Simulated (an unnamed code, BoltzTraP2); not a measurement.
# SiC (Moissanite 6H): gap and masses at several levels of theory

Which level of theory is worth its cost for the band edges of SiC (Moissanite 6H)?

Method: DFT PBEsol, scalar-relativistic, plane waves, PAW, in the first sound run; inputs show where later runs differ, in the unnamed code.

The database entry behind the starting cell differs from later determinations by our own check (an axis about 0.5 % long against later determinations), so it need not match the best structure at ambient conditions.

## 1. Starting point

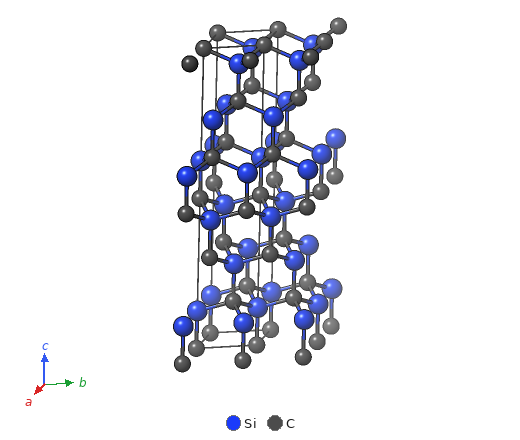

Start, viewed slightly off an axis; silicon blue, carbon dark grey. 2×2×1 cells are drawn. Bonds to atoms that aren't drawn are left out. Some periodic images of atoms are drawn too.

## 2. Run at the given cell

The cell keeps its given size, so that the results do not carry the functional's error in volume. The ions relax in it.

input.yaml reads:

```yaml
crystal:
  lattice:
    - [3.095, 0.0, 0.0]
    - [-1.5475, 2.680349, 0.0]
    - [0.0, 0.0, 15.17]
  atoms:
    - { symbol: Si, position: [0.0, 0.0, 0.125] }
    - { symbol: Si, position: [0.0, 0.0, 0.625] }
    - { symbol: Si, position: [0.333333, 0.666667, 0.2917] }
    - { symbol: Si, position: [0.666667, 0.333333, 0.7917] }
    - { symbol: Si, position: [0.333333, 0.666667, 0.9583] }
    - { symbol: Si, position: [0.666667, 0.333333, 0.4583] }
    - { symbol: C, position: [0.0, 0.0, 0.0] }
    - { symbol: C, position: [0.0, 0.0, 0.5] }
    - { symbol: C, position: [0.333333, 0.666667, 0.1667] }
    - { symbol: C, position: [0.666667, 0.333333, 0.6667] }
    - { symbol: C, position: [0.333333, 0.666667, 0.8333] }
    - { symbol: C, position: [0.666667, 0.333333, 0.3333] }
kpoints:
  mp_grid: { grid: [12, 12, 2] }
hamiltonian:
  xc: pbesol
scf:
  occupations: { method: gaussian, width: 0.02 }
output:
  forces: true
  stress: true
  eigenvalues: true
  populations: true
  write_density: true
  write_potential: true
  elf: true
  volumetric_format: npy
relax:
  adjacent_minimum: "off"
  f_tol: 0.001
  max_steps: 60
```

Command:

```sh
dft run input.yaml --threads 4 --pin off --max-ram 16384MiB --backend cpu --events-out ev --progress --plain --runs-dir out
```

Numbers of over 12 decimals in the logs are rounded to 6 here.

What it wrote:

```text
[...]
- { symbol: C, position: [0.666667, 0.333333, 0.333300] }
--- Löwdin populations: 12 sites ---
  site symbol       q [e]
     0     Si      2.9710
     1     Si      2.9710
     2     Si      2.9711
     3     Si      2.9711
     4     Si      2.9580
     5     Si      2.9580
     6      C      4.9644
     7      C      4.9644
     8      C      4.9537
     9      C      4.9537
    10      C      4.9515
    11      C      4.9515
  spilling = 0.009595 (of n_electrons = 48.000000)
[key lines of the parts left out:]
SCF converged after 6 iterations
Free energy (F): -5212.233194 eV
Fermi energy:    10.253543 eV
P = ⅓ Tr σ = -3.1560 GPa (-31.560 kbar)
```

It took 18 s on 4 threads of Arm Neoverse V2, shared host; peak memory 0.49 GiB; 71 s of CPU time.

Relaxation path:

| step | energy less that of the first step (eV) | largest force component (eV/Å) |
| --- | --- | --- |
| 1 | 0.0000 | 0.1432 |
| 2 | -0.0007 | 0.0656 |
| 3 | -0.0009 | 0.0095 |
| 4 | -0.0009 | 0.0021 |
| 5 | -0.0009 | 0.0000 |

The run keeps the 12 symmetry operations that it works with, so distortions that break them were not tested.

Numbers from this step:

```yaml
free_energy: -5212.2332 eV
pressure: -3.156 GPa
energy_per_atom: -434.3528 eV
volume_per_atom: 10.49 Å³
vbm_k: 0, 0, 0
cbm_k: 0, -0.5, 0
gap_on_the_ground_state_mesh: 1.927 eV
direct_gap_on_the_ground_state_mesh: 3.025 eV
```

From the first step to the last the energy fell by 0.001 eV, and the largest move was 0.005 Å (C7 and 1 other atom alike).

## 3. Effective masses

Central differences along 13 directions give the curvature at each extremum. Two step lengths are used, which the caption names.

input.yaml reads:

```yaml
crystal:
  lattice:
    - [3.0950002167, 0.0, 0.0]
    - [-1.5475001083, 2.6803488124, 0.0]
    - [0.0, 0.0, 15.17]
  atoms:
    - { symbol: Si, position: [0.0, 0.0, 0.1250583494] }
    - { symbol: Si, position: [0.0, 0.0, 0.6250583494] }
    - { symbol: Si, position: [0.3333333333, 0.6666666667, 0.2918384344] }
    - { symbol: Si, position: [0.6666666667, 0.3333333333, 0.7918384344] }
    - { symbol: Si, position: [0.3333333333, 0.6666666667, 0.9583279452] }
    - { symbol: Si, position: [0.6666666667, 0.3333333333, 0.4583279452] }
    - { symbol: C, position: [0.0, 0.0, -0.0003377884] }
    - { symbol: C, position: [0.0, 0.0, 0.4996622116] }
    - { symbol: C, position: [0.3333333333, 0.6666666667, 0.1668127793] }
    - { symbol: C, position: [0.6666666667, 0.3333333333, 0.6668127793] }
    - { symbol: C, position: [0.3333333333, 0.6666666667, 0.83330028] }
    - { symbol: C, position: [0.6666666667, 0.3333333333, 0.33330028] }
kpoints:
  mp_grid: { grid: [12, 12, 2] }
hamiltonian:
  xc: pbesol
scf:
  occupations: { method: gaussian, width: 0.01 }
  n_extra_bands: 18
output:
  eigenvalues: true
  eigenstates:
    kpoints:
      - [0.0, -0.5, 0.241761712]
      - [0.003940677, -0.501970338, 0.241761712]
      - [0.0, -0.496587274, 0.241761712]
      - [0.0, -0.5, 0.261076756]
      - [0.002786479, -0.498980078, 0.241761712]
      - [0.002786479, -0.503806401, 0.241761712]
      - [0.002786479, -0.50139324, 0.25541951]
      - [0.002786479, -0.50139324, 0.228103913]
      [... 98 more points cut here ...]
checkpoint:
  read: start.run
  write: ck
  compress: false
  write_wavefunctions: false
  write_every: 100000
```

What it wrote:

```text
Warning: checkpoint.read: basis.xc_grid differs: saved 2, current 1 (points along each axis for each point of the dense box; where the key is left out runs that use forces, runs that use the stress, dielectric runs by a finite field, finite-displacement phonons, runs of phonons.displacement_patterns under a GGA or a meta-GGA, phonons by method: dfpt, dielectric runs by the response, runs on support functions, runs on [...]
[...]
--- Band table (eV; the first three rows and the last of 38) ---
  k-point 0: bands = [... 20 lower, 8.9857, 9.2646, 9.2899, 9.2899, 14.2705, 14.4414, 14.8466, 15.3576, ... 14 higher]
  k-point 1: bands = [... 20 lower, 9.1935, 9.1935, 9.1935, 9.1935, 14.3373, 14.3373, 15.0794, 15.0794, ... 14 higher]
  k-point 2: bands = [... 20 lower, 8.8422, 8.8745, 9.1862, 9.2425, 14.5898, 14.7846, 15.0304, 15.4909, ... 14 higher]
  k-point 37: bands = [... 20 lower, 6.6595, 6.6595, 7.0353, 7.0353, 12.8483, 12.8483, 13.5214, 13.5214, ... 14 higher]
[key lines of the parts left out:]
SCF converged after 6 iterations
Free energy (F): -5212.233322 eV
Fermi energy:    10.253579 eV
```

It took 15 s on 4 threads; peak memory 0.57 GiB.

This step gave:

```yaml
free_energy: -5212.2333 eV
gap: 1.919 eV
least_direct_gap_at_the_extrema: 3.068 eV
```

Principal masses from central differences at 0.008 and 0.03 1/Å; none where several bands meet, where no mass tensor could be fitted or where the gap at the point is too small for a parabola. Band extrema:

| band | point | k1 | k2 | k3 | valleys in the zone | degeneracy | E - E_VBM (eV) | direct gap there (eV) | m1 (m_e) | m2 (m_e) | m3 (m_e) | DOS mass of one valley (m_e) | conductivity mass (m_e) | non-parabolicity (1/eV) |
| --- | --- | --- | --- | --- | --- | --- | --- | --- | --- | --- | --- | --- | --- | --- |
| conduction | (0,-0.5,0.24) | 0 | -0.5 | 0.2418 | 6 | 1 | 1.919 | 3.068 | 0.234 | 0.743 | 1.47 | 0.635 | 0.476 | - |
| valence | Γ | 0 | 0 | 0 | 1 | 2 | 0 | 4.981 | - | - | - | - | - | - |

The refined gap is 1.919 eV, 8 meV under the value on the ground-state mesh, which misses an extremum.

## 4. Ground state, PBE with spin–orbit coupling

This step: DFT PBE, spin-orbit coupling, plane waves, PAW (unnamed code).

input.yaml, the sections that differ from step 3:

```yaml
hamiltonian:
  xc: pbe
  pseudopotentials: { kind: paw_fr }
scf:
  occupations: { method: gaussian, width: 0.01 }
output:
  forces: true
  stress: true
  eigenvalues: true
  populations: true
  write_density: true
  write_potential: true
  elf: true
  volumetric_format: npy
magnetization:
  noncollinear: true
  spin_orbit: true
# crystal, kpoints: as in step 3
# checkpoint: removed
```

What it wrote:

```text
[...]
non-collinear run that drives no moment, with spin-orbit: no starting moment large enough to seed its density (crystal.atoms[].spin), no starting occupations that ask for one, no magnetisation constraint and no magnetic field, so the semilocal B_xc is pinned to zero
Crystal: 12 atoms, lattice volume = 125.845 Å³
[...]
--- Löwdin populations: 12 sites ---
  site symbol       q [e]
     0     Si      2.9530
     1     Si      2.9530
     2     Si      2.9533
     3     Si      2.9533
     4     Si      2.9401
     5     Si      2.9401
     6      C      4.9821
     7      C      4.9821
     8      C      4.9715
     9      C      4.9715
    10      C      4.9691
    11      C      4.9691
  spilling = 0.009623 (of n_electrons = 48.000000)
[key lines of the parts left out:]
SCF converged after 10 iterations
Magnetization: |M| = 0.0000 μB,  M = (+0.0000, +0.0000, +0.0000) μB
Free energy (F): -5322.985078 eV
Fermi energy:    10.371296 eV
P = ⅓ Tr σ = 0.2325 GPa (2.325 kbar)
```

Run time: 37 s. Hardware: 4 threads; peak memory 1.4 GiB; 2.5 min of CPU time.

This step gave:

```yaml
free_energy: -5322.9851 eV
pressure: 0.2325 GPa
energy_per_atom: -443.5821 eV
gap_on_the_ground_state_mesh: 2.030 eV
direct_gap_on_the_ground_state_mesh: 3.128 eV
```

At this level the gap is 2.03 eV on the k-mesh of the self-consistent run, which can miss the band edges.

## 5. Curvature at the band edges, PBE with spin–orbit coupling

input.yaml: that of step 4 with these lines changed.

```diff
@@ -25,11 +25,16 @@
   occupations: { method: gaussian, width: 0.01 }
+  n_extra_bands: 36
 output:
-  forces: true
-  stress: true
   eigenvalues: true
-  populations: true
-  write_density: true
-  write_potential: true
-  elf: true
-  volumetric_format: npy
+  eigenstates:
+    kpoints:
+      - [0.0, -0.5, 0.231901076]
+      - [0.003940677, -0.501970338, 0.231901076]
+      - [0.0, -0.496587274, 0.231901076]
+      - [0.0, -0.5, 0.25121612]
+      - [0.002786479, -0.498980078, 0.231901076]
+      - [0.002786479, -0.503806401, 0.231901076]
+      - [0.002786479, -0.50139324, 0.245558875]
+      - [0.002786479, -0.50139324, 0.218243278]
+      [... 98 more points cut here ...]
 magnetization:
@@ -37 +42,7 @@
   spin_orbit: true
+checkpoint:
+  read: start.run
+  write: ck
+  compress: false
+  write_wavefunctions: false
+  write_every: 100000
```

What it wrote:

```text
[...]
Crystal: 12 atoms, lattice volume = 125.845 Å³
Basis set: ecut = 420 eV, 2451 PW (Γ)
Bands: 84, of which v1, the nominal top of the filled ones, is band 48 counted from 1 (47 counted from 0)
Symmetry: 12 space group operations + 12 with time reversal
[...]
k-points: 38 of 288
[...]
k-point 0: bands = [... 44 lower, 9.3489, 9.3489, 9.3561, 9.3561, 14.3945, 14.3945, 14.5670, 14.5670, ... 32 higher]
  k-point 1: bands = [... 44 lower, 9.2608, 9.2608, 9.2608, 9.2608, 14.4619, 14.4619, 14.4619, 14.4619, ... 32 higher]
  k-point 2: bands = [... 44 lower, 9.2471, 9.2503, 9.3039, 9.3040, 14.7176, 14.7179, 14.9114, 14.9124, ... 32 higher]
  k-point 37: bands = [... 44 lower, 7.1178, 7.1178, 7.1186, 7.1186, 13.0277, 13.0277, 13.0304, 13.0304, ... 32 higher]
[key lines of the parts left out:]
SCF converged after 2 iterations
Magnetization: |M| = 0.0000 μB,  M = (+0.0000, +0.0000, +0.0000) μB
Free energy (F): -5322.985205 eV
Fermi energy:    10.371288 eV
```

Wall time 2 min (4 threads); peak memory 1.6 GiB.

Numbers from this step:

```yaml
free_energy: -5322.9852 eV
gap: 2.024 eV
valence_splittings: 0.0073, 0.0314 eV below the top, at the valence-band maximum
least_direct_gap_at_the_extrema: 3.168 eV
```

Principal masses from central differences at 0.008 and 0.03 1/Å; none where several bands meet, where no mass tensor could be fitted or where the gap at the point is too small for a parabola; none for the valence maximum, since another band lies close below it and the curvature changes within a few kT or between the two step lengths. Band extrema:

| band | point | k1 | k2 | k3 | valleys in the zone | degeneracy | E - E_VBM (eV) | direct gap there (eV) | m1 (m_e) | m2 (m_e) | m3 (m_e) | DOS mass of one valley (m_e) | conductivity mass (m_e) | non-parabolicity (1/eV) |
| --- | --- | --- | --- | --- | --- | --- | --- | --- | --- | --- | --- | --- | --- | --- |
| conduction | (0,-0.5,0.23) | 0 | -0.5 | 0.2319 | 6 | 2 | 2.024 | 3.168 | 0.24 | 0.743 | 1.61 | 0.659 | 0.489 | - |
| valence | Γ | 0 | 0 | 0 | 1 | 2 | 0 | 5.038 | - | - | - | - | - | - |

The gap goes from 1.92 eV at the first level to 2.02 eV.

## 6. Ground state, BLYP

This step: DFT BLYP, scalar-relativistic, plane waves, PAW (unnamed code).

input.yaml, the sections that differ from step 5:

```yaml
hamiltonian:
  xc: blyp
scf:
  occupations: { method: gaussian, width: 0.01 }
output:
  forces: true
  stress: true
  eigenvalues: true
  populations: true
# crystal, kpoints: as in step 5
# magnetization: removed
# checkpoint: removed
```

What it wrote:

```text
[...]
Crystal: 12 atoms, lattice volume = 125.845 Å³
Basis set: ecut = 420 eV, 2451 PW (Γ), exchange–correlation on 48×48×216 points (8 copies of the dense FFT grid, shifted against one another)
Bands: 36, of which v1, the nominal top of the filled ones, is band 24 counted from 1 (23 counted from 0)
Symmetry: 12 space group operations
[...]
k-points: 38 of 288
[...]
--- Löwdin populations: 12 sites ---
  site symbol       q [e]
     0     Si      2.9243
     1     Si      2.9243
     2     Si      2.9246
     3     Si      2.9246
     4     Si      2.9109
     5     Si      2.9109
     6      C      5.0103
     7      C      5.0103
     8      C      4.9996
     9      C      4.9996
    10      C      4.9972
    11      C      4.9972
  spilling = 0.009714 (of n_electrons = 48.000000)
[key lines of the parts left out:]
SCF converged after 6 iterations
Free energy (F): -5349.195253 eV
Fermi energy:    10.910864 eV
P = ⅓ Tr σ = 4.7596 GPa (47.596 kbar)
```

It took 4.4 s on 4 threads; peak memory 0.47 GiB.

This step gave:

```
free energy                         : -5349.1953 eV
pressure                            : 4.760 GPa
energy per atom                     : -445.7663 eV
gap on the ground-state mesh        : 2.338 eV
direct gap on the ground-state mesh : 3.419 eV
```

For the gap on the ground-state mesh, step 4 gave 2.03 eV; this run, with BLYP and no spin-orbit, gives 2.34 eV.

## 7. Effective masses, BLYP

input.yaml: that of step 6 with these lines changed.

```diff
@@ -24,6 +24,21 @@
   occupations: { method: gaussian, width: 0.01 }
+  n_extra_bands: 18
 output:
-  forces: true
-  stress: true
   eigenvalues: true
-  populations: true
+  eigenstates:
+    kpoints:
+      - [0.0, -0.5, 0.213048458]
+      - [0.003940677, -0.501970338, 0.213048458]
+      - [0.0, -0.496587274, 0.213048458]
+      - [0.0, -0.5, 0.232363502]
+      - [0.002786479, -0.498980078, 0.213048458]
+      - [0.002786479, -0.503806401, 0.213048458]
+      - [0.002786479, -0.50139324, 0.226706256]
+      - [0.002786479, -0.50139324, 0.199390659]
+      [... 98 more points cut here ...]
+checkpoint:
+  read: start.run
+  write: ck
+  compress: false
+  write_wavefunctions: false
+  write_every: 100000
```

What it wrote:

```text
[...]
Crystal: 12 atoms, lattice volume = 125.845 Å³
Basis set: ecut = 420 eV, 2451 PW (Γ), exchange–correlation on 48×48×216 points (8 copies of the dense FFT grid, shifted against one another)
Bands: 42, of which v1, the nominal top of the filled ones, is band 24 counted from 1 (23 counted from 0)
Symmetry: 12 space group operations
[...]
k-points: 38 of 288
[...]
--- Band table (eV; the first three rows and the last of 38) ---
  k-point 0: bands = [... 20 lower, 9.4444, 9.7179, 9.7417, 9.7417, 14.9138, 15.0938, 15.4869, 16.0096, ... 14 higher]
  k-point 1: bands = [... 20 lower, 9.6477, 9.6477, 9.6477, 9.6477, 14.9832, 14.9832, 15.7262, 15.7262, ... 14 higher]
  k-point 2: bands = [... 20 lower, 9.3056, 9.3357, 9.6415, 9.6921, 15.2404, 15.4327, 15.6909, 16.1679, ... 14 higher]
  k-point 37: bands = [... 20 lower, 7.2085, 7.2085, 7.5638, 7.5638, 13.6979, 13.6979, 14.3213, 14.3213, ... 14 higher]
[key lines of the parts left out:]
SCF converged after 2 iterations
Free energy (F): -5349.195253 eV
Fermi energy:    10.910881 eV
```

Wall time 15 s (4 threads); peak memory 0.59 GiB; 59 s of CPU time.

This step gave:

```
gap                             : 2.334 eV
least direct gap at the extrema : 3.452 eV
```

Principal masses from central differences at 0.008 and 0.03 1/Å; none where several bands meet, where no mass tensor could be fitted or where the gap at the point is too small for a parabola. Band extrema:

| band | point | k1 | k2 | k3 | valleys in the zone | degeneracy | E - E_VBM (eV) | direct gap there (eV) | m1 (m_e) | m2 (m_e) | m3 (m_e) | DOS mass of one valley (m_e) | conductivity mass (m_e) | non-parabolicity (1/eV) |
| --- | --- | --- | --- | --- | --- | --- | --- | --- | --- | --- | --- | --- | --- | --- |
| conduction | (0,-0.5,0.21) | 0 | -0.5 | 0.213 | 6 | 1 | 2.334 | 3.452 | 0.258 | 0.765 | 2.07 | 0.742 | 0.53 | - |
| valence | Γ | 0 | 0 | 0 | 1 | 2 | 0 | 5.172 | - | - | - | - | - | - |

The gap goes from 1.92 eV at the first level to 2.33 eV.

## 8. Self-consistent run, r2SCAN

The same cell under r2SCAN, with the cutoff that its files recommend.

This step: DFT r2SCAN, scalar-relativistic, plane waves, PAW (unnamed code).

input.yaml, the sections that differ from step 7:

```yaml
hamiltonian:
  xc: r2scan
scf:
  occupations: { method: gaussian, width: 0.01 }
output:
  forces: true
  stress: true
  eigenvalues: true
  populations: true
# crystal, kpoints: as in step 7
# checkpoint: removed
```

What it wrote:

```text
[...]
Crystal: 12 atoms, lattice volume = 125.845 Å³
Basis set: ecut = 500 eV, 3211 PW (Γ), exchange–correlation on 96×96×480 points (64 copies of the dense FFT grid, shifted against one another)
Bands: 36, of which v1, the nominal top of the filled ones, is band 24 counted from 1 (23 counted from 0)
Symmetry: 12 space group operations
[...]
k-points: 38 of 288
[...]
--- Löwdin populations: 12 sites ---
  site symbol       q [e]
     0     Si      2.9065
     1     Si      2.9065
     2     Si      2.9063
     3     Si      2.9063
     4     Si      2.8916
     5     Si      2.8916
     6      C      5.0250
     7      C      5.0250
     8      C      5.0135
     9      C      5.0135
    10      C      5.0113
    11      C      5.0113
  spilling = 0.010241 (of n_electrons = 48.000000)
[key lines of the parts left out:]
SCF converged after 8 iterations
Free energy (F): -5347.986664 eV
Fermi energy:    10.432632 eV
P = ⅓ Tr σ = -3.2911 GPa (-32.911 kbar)
```

Wall time 8.2 s (4 threads); peak memory 0.7 GiB; 32 s of CPU time.

This step gave:

```yaml
free_energy: -5347.9867 eV
pressure: -3.291 GPa
energy_per_atom: -445.6656 eV
gap_on_the_ground_state_mesh: 2.393 eV
direct_gap_on_the_ground_state_mesh: 3.541 eV
```

Against step 6 (now r2SCAN and cutoff 500 eV), the gap on the ground-state mesh goes from 2.34 to 2.39 eV and the direct gap on the ground-state mesh goes from 3.42 eV to 3.54 eV.

[end of part 1 of 2]

[Launcher and loader lines and one remark on files are left out of these logs.]

[Logs are printed without paths, hosts, clocks, repeated set-up lines and the standing remarks that a program may print on its own settings, such as how far it seeks lower states.]

[Hosts, paths, dates, database ids (printed as entryN), source tags and the programs' standing remarks are cut or masked in the printed files.]
